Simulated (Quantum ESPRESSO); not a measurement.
# Band extrema and thermoelectric coefficients of GaN, part 4 of 6

Aim: where do the bands of GaN have their extrema, how heavy are electrons and holes, and what Seebeck coefficient follows?

Quantum ESPRESSO 7.5; DFT LDA, scalar-relativistic, plane waves, PseudoDojo stringent norm-conserving pseudopotentials.

So far, gap on the ground-state mesh (eV): step 2 (a first look on a coarse mesh) 0.243; step 3 (relaxing the structure) 0.618. The relaxed cell has a = 4.182 Å (conventional setting).

### Step 5. Bands over the whole zone

Transport needs the bands over the whole zone. They are solved at fixed density on 22×22×22 points, with empty bands.

Contents of nscf.in:

```
 &control
  verbosity = 'high'
    calculation='nscf',
    prefix='x',
    outdir='./tmp',
    pseudo_dir='./pseudo',
 /
 &system
  nbnd = 21
    ibrav=0,
    nat=2,
    ntyp=2,
    ecutwfc=114.0,
    occupations='smearing',
    smearing='gaussian',
    degauss=0.002,
 /
 &electrons
  diago_full_acc = .true.
  diago_thr_init = 1.0d-9
    conv_thr=1.0d-12,
    mixing_beta=0.7,
    electron_maxstep=100,
 /
ATOMIC_SPECIES
 Ga     69.7230  Ga.upf
 N      14.0070  N.upf
CELL_PARAMETERS angstrom
     0.000000000    2.090833171    2.090833171
     2.090833171    0.000000000    2.090833171
     2.090833171    2.090833171    0.000000000
ATOMIC_POSITIONS crystal
 Ga     0.000000000   0.000000000   0.000000000
 N      0.500000000   0.500000000   0.500000000
K_POINTS automatic
 22 22 22 0 0 0
```

The run is started by

```
OMP_NUM_THREADS=1 mpirun -n 4 pw.x -nk 4 -in nscf.in > nscf.out
```

The log of the run:

```text
[banner, memory and clock lines left out]
Program PWSCF v.7.5

     Atomic positions and unit cell read from directory:
     ./tmp/x.save/

     Message from routine setup:
     using ibrav=0 with symmetry is DISCOURAGED, use correct ibrav instead

     G-vector sticks info

     bravais-lattice index     =            0
     lattice parameter (alat)  =       5.5877  a.u.
     unit-cell volume          =     123.3629 (a.u.)^3
     number of atoms/cell      =            2
     number of atomic types    =            2
     number of electrons       =        26.00
     number of Kohn-Sham states=           21
     kinetic-energy cutoff     =     114.0000  Ry
     charge density cutoff     =     456.0000  Ry
     Exchange-correlation= SLA  PW   NOGX NOGC
                           (   1   4   0   0   0   0   0)

     celldm(1)=   5.587702  celldm(2)=   0.000000  celldm(3)=   0.000000
     celldm(4)=   0.000000  celldm(5)=   0.000000  celldm(6)=   0.000000

     crystal axes: (cart. coord. in units of alat)
               a(1) = (   0.000000   0.707107   0.707107 )
               a(2) = (   0.707107   0.000000   0.707107 )
               a(3) = (   0.707107   0.707107   0.000000 )

     reciprocal axes: (cart. coord. in units 2 pi/alat)
               b(1) = ( -0.707107  0.707107  0.707107 )
               b(2) = (  0.707107 -0.707107  0.707107 )
               b(3) = (  0.707107  0.707107 -0.707107 )

     PseudoPot. # 1 for Ga read from file:
     ./pseudo/Ga.upf
     Pseudo is Norm-conserving + core correction, Zval = 21.0
     Using radial grid of 1858 points,  6 beta functions with:
                l(1) =   0
                l(2) =   0
                l(3) =   1
                l(4) =   1
                l(5) =   2
                l(6) =   2

     PseudoPot. # 2 for N  read from file:
     ./pseudo/N.upf
     Pseudo is Norm-conserving + core correction, Zval =  5.0
     Using radial grid of 1058 points,  4 beta functions with:
                l(1) =   0
                l(2) =   0
                l(3) =   1
                l(4) =   1

     atomic species   valence    mass     pseudopotential
     Ga               21.00    69.72300     Ga( 1.00)
     N                 5.00    14.00700     N ( 1.00)

     48 Sym. Ops., with inversion, found

   Cartesian axes

     site n.     atom                  positions (alat units)
         1        Ga     tau(   1) = (   0.0000000   0.0000000   0.0000000  )
         2        N      tau(   2) = (   0.7071068   0.7071068   0.7071068  )

   Crystallographic axes

     site n.     atom                  positions (cryst. coord.)
         1        Ga     tau(   1) = (  0.0000000  0.0000000  0.0000000  )
         2        N      tau(   2) = (  0.5000000  0.5000000  0.5000000  )

     number of k points=   328  Gaussian smearing, width (Ry)=  0.0020
                       cart. coord. in units 2pi/alat
        k(    1) = (   0.0000000   0.0000000   0.0000000), wk =   0.0001878
        k(    2) = (   0.0321412   0.0321412  -0.0321412), wk =   0.0015026
        k(    3) = (   0.0642824   0.0642824  -0.0642824), wk =   0.0015026
        k(    4) = (   0.0964237   0.0964237  -0.0964237), wk =   0.0015026
        k(    5) = (   0.1285649   0.1285649  -0.1285649), wk =   0.0015026
        k(    6) = (   0.1607061   0.1607061  -0.1607061), wk =   0.0015026
        [...]

                       cryst. coord.
        k(    1) = (   0.0000000   0.0000000   0.0000000), wk =   0.0001878
        k(    2) = (   0.0000000   0.0000000   0.0454545), wk =   0.0015026
        k(    3) = (   0.0000000   0.0000000   0.0909091), wk =   0.0015026
        k(    4) = (   0.0000000   0.0000000   0.1363636), wk =   0.0015026
        k(    5) = (   0.0000000   0.0000000   0.1818182), wk =   0.0015026
        k(    6) = (  -0.0000000  -0.0000000   0.2272727), wk =   0.0015026
        [...]

     Dense  grid:    20179 G-vectors     FFT dimensions: (  40,  40,  40)

     Dynamical RAM for                 wfc:       0.81 MB

     Dynamical RAM for     wfc (w. buffer):       0.81 MB

     Dynamical RAM for           str. fact:       0.62 MB

     Dynamical RAM for           local pot:       0.00 MB

     Dynamical RAM for          nlocal pot:       1.01 MB

     Dynamical RAM for                qrad:       3.43 MB

     Dynamical RAM for          rho,v,vnew:       2.39 MB

     Dynamical RAM for           G-vectors:       1.31 MB

     Dynamical RAM for          h,s,v(r/c):       0.08 MB

     Dynamical RAM for          <psi|beta>:       0.01 MB

     Dynamical RAM for                 psi:       1.63 MB

     Dynamical RAM for                hpsi:       1.63 MB

     Dynamical RAM for      wfcinit/wfcrot:       1.64 MB

     The potential is recalculated from file :
     ./tmp/x.save/charge-density

     Starting wfcs are   17 randomized atomic wfcs +    4 random wfcs

     Band Structure Calculation
     Davidson diagonalization with overlap

     Computing kpt #:     1  of    82 on this pool

     Computing kpt #:     2  of    82 on this pool

     Computing kpt #:     3  of    82 on this pool

     Computing kpt #:     4  of    82 on this pool

     Computing kpt #:     5  of    82 on this pool

     Computing kpt #:     6  of    82 on this pool

     Computing kpt #:     7  of    82 on this pool

     Computing kpt #:     8  of    82 on this pool

     Computing kpt #:     9  of    82 on this pool

     Computing kpt #:    10  of    82 on this pool

     Computing kpt #:    11  of    82 on this pool

     Computing kpt #:    12  of    82 on this pool

     Computing kpt #:    13  of    82 on this pool

     Computing kpt #:    14  of    82 on this pool

     Computing kpt #:    15  of    82 on this pool

     Computing kpt #:    16  of    82 on this pool

[...]
Computing kpt #:    75  of    82 on this pool

     Computing kpt #:    76  of    82 on this pool

     Computing kpt #:    77  of    82 on this pool

     Computing kpt #:    78  of    82 on this pool

     Computing kpt #:    79  of    82 on this pool

     Computing kpt #:    80  of    82 on this pool

     Computing kpt #:    81  of    82 on this pool

     Computing kpt #:    82  of    82 on this pool

     ethr =  1.00E-09,  avg # of iterations = 24.6

     End of band structure calculation

          k = 0.0000 0.0000 0.0000 (  2637 PWs)   bands (ev):

  -126.0653 -77.2924 -77.2924 -77.2924  -1.5942   1.7171   1.7171   1.7171
     1.8293   1.8293  15.3515  15.3515  15.3515  18.5873  30.7126  30.7126
    30.7126  31.9059  31.9059  31.9059  32.0800

          k = 0.0321 0.0321-0.0321 (  2580 PWs)   bands (ev):

  -126.0653 -77.2925 -77.2924 -77.2924  -1.5517   1.7153   1.7200   1.7200
     1.8257   1.8257  15.0680  15.3567  15.3567  18.8222  29.7617  30.5715
    30.5715  31.8631  31.8631  31.9238  33.1127

          k = 0.0643 0.0643-0.0643 (  2556 PWs)   bands (ev):

  -126.0653 -77.2927 -77.2924 -77.2924  -1.4251   1.7099   1.7266   1.7266
     1.8169   1.8169  14.3831  15.3726  15.3726  19.3571  28.5153  30.0787
    30.0787  31.8257  31.9408  31.9408  34.7681

          k = 0.0964 0.0964-0.0964 (  2556 PWs)   bands (ev):

  -126.0652 -77.2932 -77.2925 -77.2925  -1.2168   1.7015   1.7290   1.7290
     1.8111   1.8111  13.5101  15.3991  15.3991  19.9649  27.4135  29.3261
    29.3261  31.6967  32.2641  32.2641  36.5497

     [... levels at further points cut ...]
          k =-0.7071 0.3214-0.0000 (  2528 PWs)   bands (ev):

  -126.0649 -77.2956 -77.2953 -77.2942   0.3339   1.6859   1.7497   1.7554
     2.0228   4.8520  10.0661  10.6390  11.1348  20.9962  26.0547  26.1141
    26.6188  33.9419  35.4606  43.7318  45.9730

     the Fermi energy is    16.2041 ev
     (compare with:    16.2357 eV, computed in scf)

     XML data file, pseudopotentials, collected wavefunctions
```

The job ended after 32 s (4 MPI ranks of Arm Neoverse V1, shared host; peak memory 0.09 GiB).

This step gave:

```yaml
gap_on_the_band_mesh: 0.6132 eV
```

### Step 6. Bands along a path

Eigenvalues along a path through the zone show the dispersion between the points of the mesh.

A path through the symmetry points, for the eye.

bands.in, as its differences from nscf.in of step 5:

```diff
@@ -2,3 +2,3 @@
   verbosity = 'high'
-    calculation='nscf',
+    calculation='bands',
     prefix='x',
@@ -34,3 +34,12 @@
  N      0.500000000   0.500000000   0.500000000
-K_POINTS automatic
- 22 22 22 0 0 0
+K_POINTS crystal
+ 50
+   0.000000000  0.000000000  0.000000000 1
+   0.062500000  0.000000000  0.062500000 1
+   0.125000000  0.000000000  0.125000000 1
+   0.187500000  0.000000000  0.187500000 1
+   0.250000000  0.000000000  0.250000000 1
+   0.312500000  0.000000000  0.312500000 1
+   0.375000000  0.000000000  0.375000000 1
+   0.437500000  0.000000000  0.437500000 1
+      [... 42 more points cut here ...]
```

The run is started by

```
OMP_NUM_THREADS=1 mpirun -n 4 pw.x -nk 4 -in bands.in > bands.out
```

The log of the run:

```text
[banner, memory and clock lines left out]
Program PWSCF v.7.5

     Atomic positions and unit cell read from directory:
     ./tmp/x.save/

     Message from routine setup:
     using ibrav=0 with symmetry is DISCOURAGED, use correct ibrav instead

     G-vector sticks info

     bravais-lattice index     =            0
     lattice parameter (alat)  =       5.5877  a.u.
     unit-cell volume          =     123.3629 (a.u.)^3
     number of atoms/cell      =            2
     number of atomic types    =            2
     number of electrons       =        26.00
     number of Kohn-Sham states=           21
     kinetic-energy cutoff     =     114.0000  Ry
     charge density cutoff     =     456.0000  Ry
     Exchange-correlation= SLA  PW   NOGX NOGC
                           (   1   4   0   0   0   0   0)

     celldm(1)=   5.587702  celldm(2)=   0.000000  celldm(3)=   0.000000
     celldm(4)=   0.000000  celldm(5)=   0.000000  celldm(6)=   0.000000

     crystal axes: (cart. coord. in units of alat)
               a(1) = (   0.000000   0.707107   0.707107 )
               a(2) = (   0.707107   0.000000   0.707107 )
               a(3) = (   0.707107   0.707107   0.000000 )

     reciprocal axes: (cart. coord. in units 2 pi/alat)
               b(1) = ( -0.707107  0.707107  0.707107 )
               b(2) = (  0.707107 -0.707107  0.707107 )
               b(3) = (  0.707107  0.707107 -0.707107 )

     PseudoPot. # 1 for Ga read from file:
     ./pseudo/Ga.upf
     Pseudo is Norm-conserving + core correction, Zval = 21.0
     Using radial grid of 1858 points,  6 beta functions with:
                l(1) =   0
                l(2) =   0
                l(3) =   1
                l(4) =   1
                l(5) =   2
                l(6) =   2

     PseudoPot. # 2 for N  read from file:
     ./pseudo/N.upf
     Pseudo is Norm-conserving + core correction, Zval =  5.0
     Using radial grid of 1058 points,  4 beta functions with:
                l(1) =   0
                l(2) =   0
                l(3) =   1
                l(4) =   1

     atomic species   valence    mass     pseudopotential
     Ga               21.00    69.72300     Ga( 1.00)
     N                 5.00    14.00700     N ( 1.00)

     48 Sym. Ops., with inversion, found

   Cartesian axes

     site n.     atom                  positions (alat units)
         1        Ga     tau(   1) = (   0.0000000   0.0000000   0.0000000  )
         2        N      tau(   2) = (   0.7071068   0.7071068   0.7071068  )

   Crystallographic axes

     site n.     atom                  positions (cryst. coord.)
         1        Ga     tau(   1) = (  0.0000000  0.0000000  0.0000000  )
         2        N      tau(   2) = (  0.5000000  0.5000000  0.5000000  )

     number of k points=    50  Gaussian smearing, width (Ry)=  0.0020
                       cart. coord. in units 2pi/alat
        k(    1) = (   0.0000000   0.0000000   0.0000000), wk =   0.0400000
        k(    2) = (   0.0000000   0.0883883   0.0000000), wk =   0.0400000
        k(    3) = (   0.0000000   0.1767767   0.0000000), wk =   0.0400000
        k(    4) = (  -0.0000000   0.2651650   0.0000000), wk =   0.0400000
        k(    5) = (   0.0000000   0.3535534   0.0000000), wk =   0.0400000
        k(    6) = (   0.0000000   0.4419417  -0.0000000), wk =   0.0400000
        [...]

                       cryst. coord.
        k(    1) = (   0.0000000   0.0000000   0.0000000), wk =   0.0400000
        k(    2) = (   0.0625000   0.0000000   0.0625000), wk =   0.0400000
        k(    3) = (   0.1250000   0.0000000   0.1250000), wk =   0.0400000
        k(    4) = (   0.1875000   0.0000000   0.1875000), wk =   0.0400000
        k(    5) = (   0.2500000   0.0000000   0.2500000), wk =   0.0400000
        k(    6) = (   0.3125000   0.0000000   0.3125000), wk =   0.0400000
        [...]

     Dense  grid:    20179 G-vectors     FFT dimensions: (  40,  40,  40)

     Dynamical RAM for                 wfc:       0.81 MB

     Dynamical RAM for     wfc (w. buffer):       0.81 MB

     Dynamical RAM for           str. fact:       0.62 MB

     Dynamical RAM for           local pot:       0.00 MB

     Dynamical RAM for          nlocal pot:       1.01 MB

     Dynamical RAM for                qrad:       3.43 MB

     Dynamical RAM for          rho,v,vnew:       2.39 MB

     Dynamical RAM for           G-vectors:       1.31 MB

     Dynamical RAM for          h,s,v(r/c):       0.08 MB

     Dynamical RAM for          <psi|beta>:       0.01 MB

     Dynamical RAM for                 psi:       1.63 MB

     Dynamical RAM for                hpsi:       1.63 MB

     Dynamical RAM for      wfcinit/wfcrot:       1.64 MB

     The potential is recalculated from file :
     ./tmp/x.save/charge-density

     Starting wfcs are   17 randomized atomic wfcs +    4 random wfcs

     Band Structure Calculation
     Davidson diagonalization with overlap

     Computing kpt #:     1  of    13 on this pool

     Computing kpt #:     2  of    13 on this pool

     Computing kpt #:     3  of    13 on this pool

     Computing kpt #:     4  of    13 on this pool

     Computing kpt #:     5  of    13 on this pool

     Computing kpt #:     6  of    13 on this pool

     Computing kpt #:     7  of    13 on this pool

     Computing kpt #:     8  of    13 on this pool

     Computing kpt #:     9  of    13 on this pool

     Computing kpt #:    10  of    13 on this pool

     Computing kpt #:    11  of    13 on this pool

     Computing kpt #:    12  of    13 on this pool

     Computing kpt #:    13  of    13 on this pool

     ethr =  1.00E-09,  avg # of iterations = 21.3

     End of band structure calculation

          k = 0.0000 0.0000 0.0000 (  2637 PWs)   bands (ev):

  -126.0653 -77.2924 -77.2924 -77.2924  -1.5942   1.7171   1.7171   1.7171
     1.8293   1.8293  15.3515  15.3515  15.3515  18.5873  30.7126  30.7126
    30.7126  31.9059  31.9059  31.9059  32.0800

          k = 0.0000 0.0884 0.0000 (  2569 PWs)   bands (ev):

  -126.0653 -77.2925 -77.2924 -77.2924  -1.4880   1.7096   1.7261   1.7261
     1.8071   1.8339  14.9029  15.2477  15.2477  19.1456  29.4400  30.1056
    30.1056  30.4432  32.9331  32.9331  33.6233

          k = 0.0000 0.1768 0.0000 (  2557 PWs)   bands (ev):

  -126.0652 -77.2930 -77.2926 -77.2926  -1.1833   1.6880   1.7526   1.7526
     1.7580   1.8468  14.0291  14.9531  14.9531  20.2704  27.8773  27.9210
    29.5282  29.5282  34.7475  34.7475  35.9529

          k =-0.0000 0.2652 0.0000 (  2565 PWs)   bands (ev):

  -126.0652 -77.2937 -77.2929 -77.2929  -0.7349   1.6557   1.7475   1.7953
     1.7953   1.8662  13.1129  14.5162  14.5162  21.1810  25.6783  26.6255
    29.3128  29.3128  36.9480  36.9480  38.3801

     [... levels at further points cut ...]
          k = 0.0000 0.7071 0.0000 (  2498 PWs)   bands (ev):

  -126.0649 -77.2967 -77.2942 -77.2942  -0.0055   1.5168   1.9491   2.0227
     2.0227   5.0710   8.5004  12.7238  12.7238  16.5309  23.7357  27.9986
    30.5962  30.5962  43.6760  43.8029  45.6701

     XML data file, pseudopotentials, collected wavefunctions
```

Run time: 5.6 s. Hardware: 4 MPI ranks; peak memory 0.09 GiB.

Electronic bands along the path, in eV, zero at the Fermi or highest occupied level of the dense run; v1 is the highest filled band, c1 the lowest empty one:

```tsv
point	v3	v2	v1	c1
Γ	-0.85	-0.85	-0.85	2.38
X	-7.70	-3.48	-3.48	0.33
U	-6.69	-6.24	-2.51	2.94
jump to K	-6.69	-6.24	-2.51	2.94
Γ	-0.85	-0.85	-0.85	2.38
L	-8.81	-0.47	-0.47	4.55
W	-5.86	-5.86	-5.09	4.93
X	-7.70	-3.48	-3.48	0.33
```

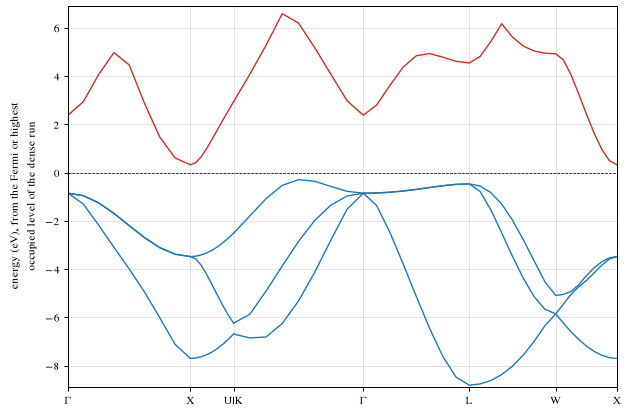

Electronic bands along the path; lines of filled and empty bands in two colours.

The path shows an indirect gap of 0.62 eV (valence top between K and Γ, conduction bottom at X). The least direct gap is 3.24 eV.

(Continued in part 5 of 6.)

[Launcher and loader lines and one remark on files are left out of these logs.]

[Logs are printed without paths, hosts, clocks, repeated set-up lines and the standing remarks that a program may print on its own settings, such as how far it seeks lower states.]

[Hosts, paths, dates, database ids (printed as entryN), source tags and the programs' standing remarks are cut or masked in the printed files.]
